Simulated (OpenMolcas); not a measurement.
## Multiconfigurational calculation for Mn³⁺

Mn³⁺, among 5 point charges of −1.5 e at 1.98 Å, square pyramid (C4v), axial distortion 0.92, whose field is part of the energies. Computed at this level: state-averaged SS-CASPT2, IPEA shift 0.25, imaginary shift 0.1 hartree, closed shells 3s 3p correlated, active space 4 electrons in the shell 3d, basis ANO-RCC-VDZP, DKH2 scalar Hamiltonian, spin-orbit coupling by RASSI with atomic mean-field integrals (OpenMolcas).

### The input
```
&GATEWAY
Coord
1

Mn 0.0 0.0 0.0
Basis=ANO-RCC-VDZP
Group=NoSym
NoMove
AngMom=0.0 0.0 0.0
AMFI
XField
5 Angstrom 0
1.980000 0.000000 0.000000 -1.500000
0.000000 1.980000 0.000000 -1.500000
-1.980000 0.000000 0.000000 -1.500000
0.000000 -1.980000 0.000000 -1.500000
0.000000 0.000000 1.821600 -1.500000
&SEWARD
&RASSCF
FileOrb=start.orb
Symmetry=1
Spin=5
nActEl=4 0 0
Inactive=9
Ras2=5
CIRoot=5 5 1
SDav=5
CIMx=300
Iter=120 100
PrWF=0.3
OrbListing=Nothing
MaxOrb=0
>>> COPY $Project.JobIph JOB001
&RASSCF
FileOrb=start.orb
Symmetry=1
Spin=3
nActEl=4 0 0
Inactive=9
Ras2=5
CIRoot=45 45 1
SDav=45
CIMx=300
Iter=120 100
PrWF=0.3
OrbListing=Nothing
MaxOrb=0
>>> COPY $Project.JobIph JOB002
&RASSCF
FileOrb=start.orb
Symmetry=1
Spin=1
nActEl=4 0 0
Inactive=9
Ras2=5
CIRoot=50 50 1
SDav=50
CIMx=300
Iter=120 100
PrWF=0.3
OrbListing=Nothing
MaxOrb=0
>>> COPY $Project.JobIph JOB003
&RASSI
NrOfJobIphs=3 5 45 50
1 2 3 4 5
1 2 3 4 5 6 7 8 9 10 11 12 13 14 15 16 17 18 19 20 21 22 23 24 25 26 27
28 29 30 31 32 33 34 35 36 37 38 39 40 41 42 43 44 45
1 2 3 4 5 6 7 8 9 10 11 12 13 14 15 16 17 18 19 20 21 22 23 24 25 26 27
28 29 30 31 32 33 34 35 36 37 38 39 40 41 42 43 44 45 46 47 48 49 50
IphNames
JOB001
JOB002
JOB003
EJob
SpinOrbit
DIPRint=1.0
SOCoupling=1000.0
Subsets=2
Property=9
'ANGMOM' 1 'ANGMOM' 2 'ANGMOM' 3 'MLTPL  1' 1 'MLTPL  1' 2 'MLTPL  1' 3
'AMFI' 1 'AMFI' 2 'AMFI' 3
SOProperty=3
'ANGMOM' 1 'ANGMOM' 2 'ANGMOM' 3
>>> COPY JOB001 $Project.JobIph
&CASPT2
Multistate=5 1 2 3 4 5
NoMult
Frozen=5
IPEA=0.25
Imaginary=0.1
MaxIter=60
WThr=0.0 0.3 0.05
PrWF=0.5
NoMix
>>> COPY JOB002 $Project.JobIph
&CASPT2
Multistate=45 1 2 3 4 5 6 7 8 9 10 11 12 13 14 15 16 17 18 19 20 21 22
23 24 25 26 27 28 29 30 31 32 33 34 35 36 37 38 39 40 41 42 43 44 45
NoMult
Frozen=5
IPEA=0.25
Imaginary=0.1
MaxIter=60
WThr=0.0 0.3 0.05
PrWF=0.5
NoMix
>>> COPY JOB003 $Project.JobIph
&CASPT2
Multistate=50 1 2 3 4 5 6 7 8 9 10 11 12 13 14 15 16 17 18 19 20 21 22
23 24 25 26 27 28 29 30 31 32 33 34 35 36 37 38 39 40 41 42 43 44 45 46
47 48 49 50
NoMult
Frozen=5
IPEA=0.25
Imaginary=0.1
MaxIter=60
WThr=0.0 0.3 0.05
PrWF=0.5
NoMix
```

The file start.orb holds starting orbitals from an earlier step. A driver script formed the levels outside the program, from RASSI's spin-orbit matrix and the CASPT2 energies (for multi-state variants, the effective Hamiltonian), averaged over the components of each term or state. The log and the time are those of the CASPT2 step.

Launched with:
```bash
OMP_NUM_THREADS=1 MOLCAS_MEM=1689 MOLCAS_PROJECT=a pymolcas a.inp > a.log  # once for each step of the input, in one work folder
```

### The program's output (extracts)
```
--- CASPT2 ---
Orbital specifications:
      -----------------------

      Symmetry species                           1
                                                 a
      Frozen orbitals                            5
      Inactive orbitals                          4
      Active orbitals                            5
      Secondary orbitals                        20
      Deleted orbitals                           0
      Number of basis functions                 34
Type of calculation                        SS-CASPT2
      Fock operator                              state-specific
      IPEA shift                                 0.25
      Real shift                                 0.00
      Imaginary shift                            0.10
      The input orbitals will be transformed to quasi-canonical
Reference energy:       -1161.5523488324
      E2 (Non-variational):      -0.2626169957
      Shift correction:          -0.0000824057
      E2 (Variational):          -0.2626994013
      Total energy:           -1161.8150482337
      Residual norm:              0.0000000918
      Reference weight:           0.95979
      Contributions to the CASPT2 correlation energy
      Active & Virtual Only:         -0.0334779345
      One Inactive Excited:          -0.1275820635
      Two Inactive Excited:          -0.1015569976
Reference energy:       -1161.5401065515
      E2 (Non-variational):      -0.2609468871
      Shift correction:          -0.0000773899
      E2 (Variational):          -0.2610242769
      Total energy:           -1161.8011308285
      Residual norm:              0.0000001089
      Reference weight:           0.96054
      Contributions to the CASPT2 correlation energy
      Active & Virtual Only:         -0.0325443092
      One Inactive Excited:          -0.1271117623
      Two Inactive Excited:          -0.1012908155
::    CASPT2 Root  1     Total energy:  -1161.81504823
::    CASPT2 Root  2     Total energy:  -1161.80113083
::    CASPT2 Root  3     Total energy:  -1161.79178081
::    CASPT2 Root  4     Total energy:  -1161.78871549
::    CASPT2 Root  5     Total energy:  -1161.78871549
--- CASPT2 ---
Orbital specifications:
      -----------------------

      Symmetry species                           1
                                                 a
      Frozen orbitals                            5
      Inactive orbitals                          4
      Active orbitals                            5
      Secondary orbitals                        20
      Deleted orbitals                           0
      Number of basis functions                 34
Type of calculation                        SS-CASPT2
      Fock operator                              state-specific
      IPEA shift                                 0.25
      Real shift                                 0.00
      Imaginary shift                            0.10
      The input orbitals will be transformed to quasi-canonical
Reference energy:       -1161.4426929936
      E2 (Non-variational):      -0.2664760990
      Shift correction:          -0.0000961139
      E2 (Variational):          -0.2665722129
      Total energy:           -1161.7092652065
      Residual norm:              0.0000003583
      Reference weight:           0.95845
      Contributions to the CASPT2 correlation energy
      Active & Virtual Only:         -0.0342534536
      One Inactive Excited:          -0.1338958488
      Two Inactive Excited:          -0.0983267965
Reference energy:       -1161.4426929936
      E2 (Non-variational):      -0.2664761035
      Shift correction:          -0.0000961139
      E2 (Variational):          -0.2665722174
      Total energy:           -1161.7092652110
      Residual norm:              0.0000003583
      Reference weight:           0.95845
      Contributions to the CASPT2 correlation energy
      Active & Virtual Only:         -0.0342534581
      One Inactive Excited:          -0.1338958488
      Two Inactive Excited:          -0.0983267965
::    CASPT2 Root  1     Total energy:  -1161.70926521
::    CASPT2 Root  2     Total energy:  -1161.70926521
::    CASPT2 Root  3     Total energy:  -1161.70973344
::    CASPT2 Root  4     Total energy:  -1161.70814174
::    CASPT2 Root  5     Total energy:  -1161.70312207
::    CASPT2 Root  6     Total energy:  -1161.69819661
::    CASPT2 Root  7     Total energy:  -1161.69819662
::    CASPT2 Root  8     Total energy:  -1161.69747450
::    CASPT2 Root  9     Total energy:  -1161.69926328
::    CASPT2 Root 10     Total energy:  -1161.69789288
::    CASPT2 Root 11     Total energy:  -1161.69789287
::    CASPT2 Root 12     Total energy:  -1161.70069810
::    CASPT2 Root 13     Total energy:  -1161.69292062
::    CASPT2 Root 14     Total energy:  -1161.69292061
::    CASPT2 Root 15     Total energy:  -1161.69643683
::    CASPT2 Root 16     Total energy:  -1161.69525601
::    CASPT2 Root 17     Total energy:  -1161.68970311
::    CASPT2 Root 18     Total energy:  -1161.68970310
::    CASPT2 Root 19     Total energy:  -1161.68264668
::    CASPT2 Root 20     Total energy:  -1161.68239023
::    CASPT2 Root 21     Total energy:  -1161.68188488
::    CASPT2 Root 22     Total energy:  -1161.68188488
::    CASPT2 Root 23     Total energy:  -1161.67989688
::    CASPT2 Root 24     Total energy:  -1161.67913176
::    CASPT2 Root 25     Total energy:  -1161.67913177
::    CASPT2 Root 26     Total energy:  -1161.67603104
::    CASPT2 Root 27     Total energy:  -1161.66777733
::    CASPT2 Root 28     Total energy:  -1161.66835613
::    CASPT2 Root 29     Total energy:  -1161.66444454
::    CASPT2 Root 30     Total energy:  -1161.66444453
--- CASPT2 ---
Orbital specifications:
      -----------------------

      Symmetry species                           1
                                                 a
      Frozen orbitals                            5
      Inactive orbitals                          4
      Active orbitals                            5
      Secondary orbitals                        20
      Deleted orbitals                           0
      Number of basis functions                 34
Type of calculation                        SS-CASPT2
      Fock operator                              state-specific
      IPEA shift                                 0.25
      Real shift                                 0.00
      Imaginary shift                            0.10
      The input orbitals will be transformed to quasi-canonical
Reference energy:       -1161.3926017510
      E2 (Non-variational):      -0.2688436247
      Shift correction:          -0.0001004384
      E2 (Variational):          -0.2689440631
      Total energy:           -1161.6615458141
      Residual norm:              0.0000003534
      Reference weight:           0.95745
      Contributions to the CASPT2 correlation energy
      Active & Virtual Only:         -0.0333427323
      One Inactive Excited:          -0.1412008961
      Two Inactive Excited:          -0.0942999963
Reference energy:       -1161.3921587476
      E2 (Non-variational):      -0.2693507430
      Shift correction:          -0.0001050345
      E2 (Variational):          -0.2694557775
      Total energy:           -1161.6616145251
      Residual norm:              0.0000002631
      Reference weight:           0.95748
      Contributions to the CASPT2 correlation energy
      Active & Virtual Only:         -0.0335940358
      One Inactive Excited:          -0.1405074124
      Two Inactive Excited:          -0.0952492948
::    CASPT2 Root  1     Total energy:  -1161.66154581
::    CASPT2 Root  2     Total energy:  -1161.66161453
::    CASPT2 Root  3     Total energy:  -1161.66161454
::    CASPT2 Root  4     Total energy:  -1161.66174356
::    CASPT2 Root  5     Total energy:  -1161.65697962
::    CASPT2 Root  6     Total energy:  -1161.65697963
::    CASPT2 Root  7     Total energy:  -1161.65597973
::    CASPT2 Root  8     Total energy:  -1161.65670232
::    CASPT2 Root  9     Total energy:  -1161.65533524
::    CASPT2 Root 10     Total energy:  -1161.64907627
::    CASPT2 Root 11     Total energy:  -1161.65292411
::    CASPT2 Root 12     Total energy:  -1161.65292412
::    CASPT2 Root 13     Total energy:  -1161.64227353
::    CASPT2 Root 14     Total energy:  -1161.64953227
::    CASPT2 Root 15     Total energy:  -1161.64132806
::    CASPT2 Root 16     Total energy:  -1161.64035913
::    CASPT2 Root 17     Total energy:  -1161.64035914
::    CASPT2 Root 18     Total energy:  -1161.64239528
::    CASPT2 Root 19     Total energy:  -1161.63121815
::    CASPT2 Root 20     Total energy:  -1161.64092102
::    CASPT2 Root 21     Total energy:  -1161.63259605
::    CASPT2 Root 22     Total energy:  -1161.63259603
::    CASPT2 Root 23     Total energy:  -1161.62354654
::    CASPT2 Root 24     Total energy:  -1161.62508827
::    CASPT2 Root 25     Total energy:  -1161.61538649
::    CASPT2 Root 26     Total energy:  -1161.60969848
::    CASPT2 Root 27     Total energy:  -1161.60969848
::    CASPT2 Root 28     Total energy:  -1161.60783903
::    CASPT2 Root 29     Total energy:  -1161.59426984
::    CASPT2 Root 30     Total energy:  -1161.59002521
```

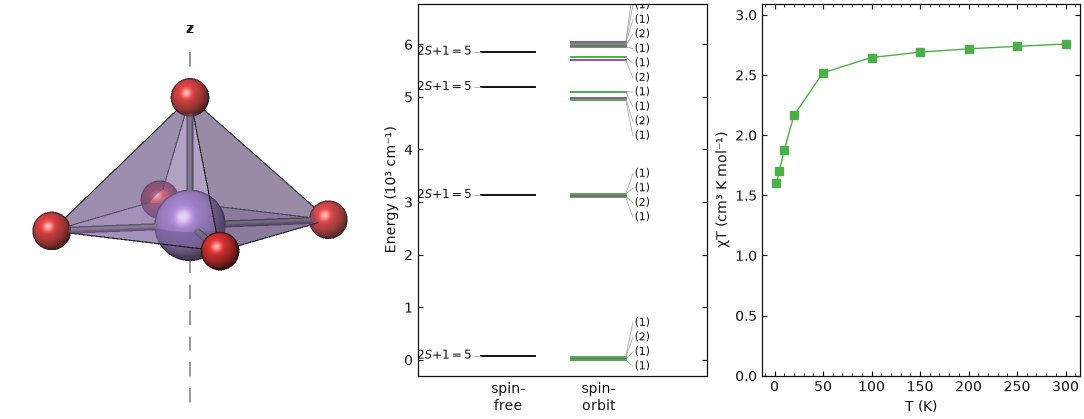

Figure 1. Mn³⁺ (3d⁴) among 5 point charges of −1.5 e at 1.98 Å, arranged as: square pyramid (C4v), axial distortion 0.92, with its levels and susceptibility. Labels give the representation in O, Td, D4 or D3 as the site allows (double group for half-integer spin) where it could be assigned and, in brackets, the degeneracy; spin-free states, where drawn, share the zero of the spin-orbit levels. Powder susceptibility by Van Vleck's formula. The ground level is non-degenerate, 100 % from states of spin multiplicity 5. The next level lies only 0.11 cm⁻¹ higher, so the two form a quasi-doublet; the first real gap is 39 cm⁻¹. χT is 1.60 cm³ K mol⁻¹ at 2 K and 2.76 at 300 K, an effective moment of 4.70 μB.

### Results in brief

```
                                 quantity                      value
                                  outcome                  converged
      energy of the lowest spin-free term        −1161.81505 hartree
    energy of the lowest spin-orbit level        −1161.81540 hartree
                CASPT2 correlation energy            −0.2627 hartree
largest spread among components of a term                   0.0 cm⁻¹
                  lowest reference weight                      0.945
                                 hardware  1 CPU thread, shared host
                                wall time                      7.4 s
```

### Remarks

Caveats: point charges lack covalency, field too small at true ligand charges; small active space favours high spin, ground spin may be wrong.
